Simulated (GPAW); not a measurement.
# Li2HN (Imm2): G0W0 with GPAW, start to end, part 2 of 2

Wanted: ground state, empty states, screening and self-energy for Li2HN (Imm2).

GPAW 26.7.0; LDA and many-body steps on it, plane waves. Known limits of the many-body steps: not at the basis limit; coarse k mesh.

So far. Step 3 (Bands along the symmetry lines): The gap is 2.640 eV, −0.002 eV from the run before at this level. Step 4 (Empty states on the mesh, 4×4×4 mesh, 121 bands): On this mesh the gap is 2.641 eV.

## (5) Screening and self-energy, 4×4×4 mesh, 51 bands, screening to 78 eV

G0W0 replaces the xc potential by the self-energy, built once from these orbitals. Only a window of levels is corrected, while the sums run over the empty bands that the input names.

This step: G0W0 on LDA, plane waves, PAW.

Input file run.py:

```python
import json
import numpy as np
from gpaw.mpi import world
from gpaw.response.g0w0 import G0W0

gw = G0W0('full.gpw',
    filename='gw',
    kpts=[0, 17],
    bands=(2, 6),
    ecut=78,
    nbands=51,
    integrate_gamma='WS',
    ppa=True)
gw.calculate()
res = {mode: {k: v for k, v in r.items() if k != 'sigma_eskwn'}
       for mode, r in gw.all_results.items()}

if world.rank == 0:
    with open('result.json', 'w') as f:
        json.dump(res, f, default=lambda x: x.tolist())
```

The run is started by

```
> mpirun -n 4 gpaw python run.py
```

Numbers of over 12 decimals in the logs are rounded to 6 here.

The log of the run:

```text
Using integrator: PointIntegrator
FrequencyGridDescriptor(from 0.000+0.000j to 0.000+27.211j eV, 2 points)
Nonperiodic BCs:  [False False False]
Using integrator: PointIntegrator
FrequencyGridDescriptor(from 0.000+0.000j to 0.000+27.211j eV, 2 points)
Nonperiodic BCs:  [False False False]
  ___  _ _ _
 |   || | | |
 | | || | | |
 |__ ||_____|
 |___|

BZ k-points: Symmetries present (total): 4

  [... matrices ...]
64 k-points: 4 x 4 x 4 Monkhorst-Pack grid + [1/8,1/8,1/8]
18 k-points in the irreducible part of the Brillouin zone
       k-points in crystal coordinates                weights
   0:     0.00000000    0.00000000    0.00000000          1/64
   1:     0.25000000   -0.25000000   -0.25000000          2/64
   2:     0.25000000   -0.25000000    0.00000000          4/64
   3:     0.25000000   -0.25000000    0.25000000          2/64
   4:     0.25000000    0.00000000   -0.25000000          4/64
   5:     0.25000000    0.00000000    0.00000000          4/64
   6:     0.25000000    0.25000000   -0.25000000          2/64
   7:     0.25000000    0.25000000    0.25000000          2/64
   8:     0.50000000    0.00000000    0.00000000          2/64
   9:     0.50000000    0.00000000    0.25000000          8/64
          ...
  17:     0.50000000    0.50000000    0.50000000          1/64

Distributing spins, k-points and bands (1 x 2 x 4) over 4 processes
Number of blocks: 1

Quasi particle states:
k-points (IBZ indices): [0, 17]
Band range: (2, 6)
  [... matrices ...]
Computational parameters:
Plane wave cut-off: 78 eV
Number of bands: 51
Coulomb cutoff: None
Broadening: 0.1 eV

fxc modes: GW
Kernel: RPA
Using Godby-Needs plasmon-pole approximation:
  Fitting energy: i*E0, E0 = 1.000 Hartree
Summing all q:

Calculating screened Coulomb potential
No Coulomb truncation
FrequencyGridDescriptor(from 0.000+0.000j to 0.000+27.211j eV, 2 points)
Removing empty qpoint cache files...

Calculating chi0 body with:
    Ground state adapter containing:
    Number of spins: 1
    Number of kpoints: 64
    Number of irreducible kpoints: 18
    Number of completely occupied states: 4
    Number of partially occupied states: 4
    Occupied states memory: 0.565247 M / cpu

    Linear response parametrization:
    q_c: [0.0, 0.0, 0.0]
    Number of frequency points: 2
    Planewave cutoff: 78.0
    Number of bands: 51
    Number of planewaves: 59
    Broadening (eta): 1e-06
    comm.size: 4
    kncomm.size: 4
    blockcomm.size: 1

    Memory estimate of potentially large arrays:
        chi0_wGG: 0.106232 M / cpu
Integrating chi0 body.

Symmetries of q_c:
    Direct symmetries (Uq -> q): 4
    Indirect symmetries (TUq -> q): 4
In total 8 allowed symmetries.

  [... matrices ...]
18 groups of equivalent kpoints. 71.875% reduction.

Integral kind: response function
Integrating chi0 head and wings.

Symmetries of q_c:
    Direct symmetries (Uq -> q): 4
    Indirect symmetries (TUq -> q): 4
In total 8 allowed symmetries.

  [... matrices ...]
18 groups of equivalent kpoints. 71.875% reduction.

Integral kind: response function wings

Calculating chi0 body with:
    Ground state adapter containing:
    Number of spins: 1
    Number of kpoints: 64
    Number of irreducible kpoints: 18
    Number of completely occupied states: 4
    Number of partially occupied states: 4
    Occupied states memory: 0.565247 M / cpu

    Linear response parametrization:
[... the further q-points ...]

Results:
f:      Occupation numbers
eps:     KS-eigenvalues [eV]
vxc:     KS vxc [eV]
exx:     Exact exchange [eV]
sigma:   Self-energies [eV]
dsigma:  Self-energy derivatives
Z:       Renormalization factors
qp:      QP-energies [eV]

k-point 0 (0): (0.000, 0.000, 0.000)                GW
band       f     eps     vxc     exx   sigma  dsigma       Z      qp
                                                                   GW
   2   1.000   1.488 -16.703 -20.425   2.992  -0.286   0.778   0.920
   3   1.000   1.522 -16.704 -20.591   3.120  -0.287   0.777   0.925
   4   0.000   4.339 -11.528  -6.910  -3.378  -0.218   0.821   5.356
   5   0.000   8.494  -9.980  -4.517  -3.726  -0.204   0.830   9.936

k-point 1 (17): (0.500, 0.500, 0.500)                GW
band       f     eps     vxc     exx   sigma  dsigma       Z      qp
                                                                   GW
   2   1.000  -0.544 -14.335 -18.977   3.220  -0.295   0.772  -1.642
   3   1.000   0.192 -14.833 -19.060   3.183  -0.291   0.775  -0.617
   4   0.000   4.163  -9.620  -4.947  -3.369  -0.205   0.830   5.245
   5   0.000   9.917 -11.087  -5.369  -4.021  -0.234   0.810  11.292
```

The job ended after 13 s (4 MPI ranks of Arm Neoverse V2, shared host; peak memory 0.85 GiB).

Numbers from this step:

```yaml
g0w0_gap_on_the_points_computed: 4.320 eV
least_direct_g0w0_gap_on_the_computed_points: 4.431 eV
z_at_the_valence_top: 0.7769
z_at_the_conduction_bottom: 0.8298
starting_gap_on_the_mesh: 2.641 eV
k_of_the_valence_top: 0, 0, 0
k_of_the_conduction_bottom: 0.5, 0.5, 0.5
```

The gap on the mesh goes from 2.64 eV to 4.32 eV, a correction of +1.68 eV.

Limits: finite bands, cutoff and mesh; coarse k mesh. v1 is the top filled band, c1 the lowest empty one. Levels before and after the correction, in eV, zero at the valence-band top of each column:

```csv
,conduction bottom,valence top
Kohn-Sham,2.64,0.00
G0W0,4.32,0.00
```

```
                      level  energy (eV)
Kohn-Sham              Γ v2       -0.034
Kohn-Sham              Γ v1        0.000
Kohn-Sham              Γ c1        2.817
Kohn-Sham              Γ c2        6.972
Kohn-Sham  (0.5 0.5 0.5) v2       -2.065
Kohn-Sham  (0.5 0.5 0.5) v1       -1.329
Kohn-Sham  (0.5 0.5 0.5) c1        2.641
Kohn-Sham  (0.5 0.5 0.5) c2        8.396
     G0W0              Γ v2       -0.005
     G0W0              Γ v1        0.000
     G0W0              Γ c1        4.431
     G0W0              Γ c2        9.011
     G0W0  (0.5 0.5 0.5) v2       -2.567
     G0W0  (0.5 0.5 0.5) v1       -1.542
     G0W0  (0.5 0.5 0.5) c1        4.320
     G0W0  (0.5 0.5 0.5) c2       10.367
```

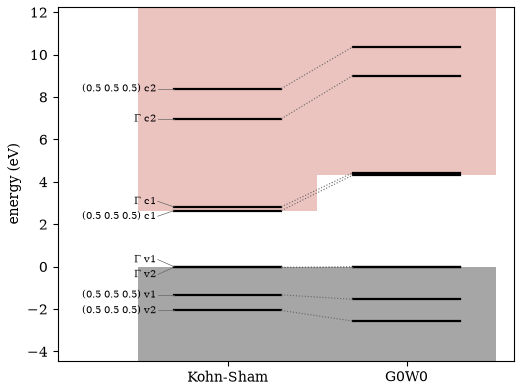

Levels before and after the correction. Shaded: valence and conduction bands.

## (6) Where the time went

Times are wall times on 4 MPI ranks of Arm Neoverse V2, shared host, good to a factor of about two.

| step | time | share | memory (GiB) |
| --- | --- | --- | --- |
| ground state | 14 s | 32 % | 0.67 |
| bands along the symmetry lines | 6.4 s | 15 % | 0.68 |
| empty states on the mesh | 9.8 s | 23 % | 1.1 |
| screening and self-energy | 13 s | 31 % | 0.85 |

## (7) Results

* LDA gap: 2.64 eV, indirect
* G0W0 gap on the mesh: 4.32 eV
* GW settings: 4×4×4 mesh, 51 bands, screening to 78 eV, Godby-Needs plasmon pole
* known limits: not at the basis limit; coarse k mesh

G0W0 moves the gap on the mesh from 2.64 eV to 4.32 eV (+1.68 eV), with Z of 0.78 and 0.83 at the edges. Only 2 of the mesh's irreducible points were corrected, so a valley elsewhere could overtake. Bands and cutoff are finite, so the gap is not at the basis limit. The miss can reach some tenths of an eV and take either sign; the mesh is an error of its own. These stock PAW sets were not made for GW. In the G0W0 run levels were corrected at 2 k points alone, so a gap called «on the mesh» is the least over those, and an edge elsewhere would be missed. The 4×4×4 mesh is coarse for this cell, which bears on the long-range parts of exchange and screening.

[Paths, hosts, dates, memory and timing lines, banners, echoed tables and standing remarks are left out of the program output.]

[Logs are printed without paths, hosts, clocks, repeated set-up lines and the standing remarks that a program may print on its own settings, such as how far it seeks lower states.]

[Runs of the session that timed out or met a known fault of the program may be left out.]

[Hosts, paths, dates, database ids (printed as entryN), source tags and the programs' standing remarks are cut or masked in the printed files.]
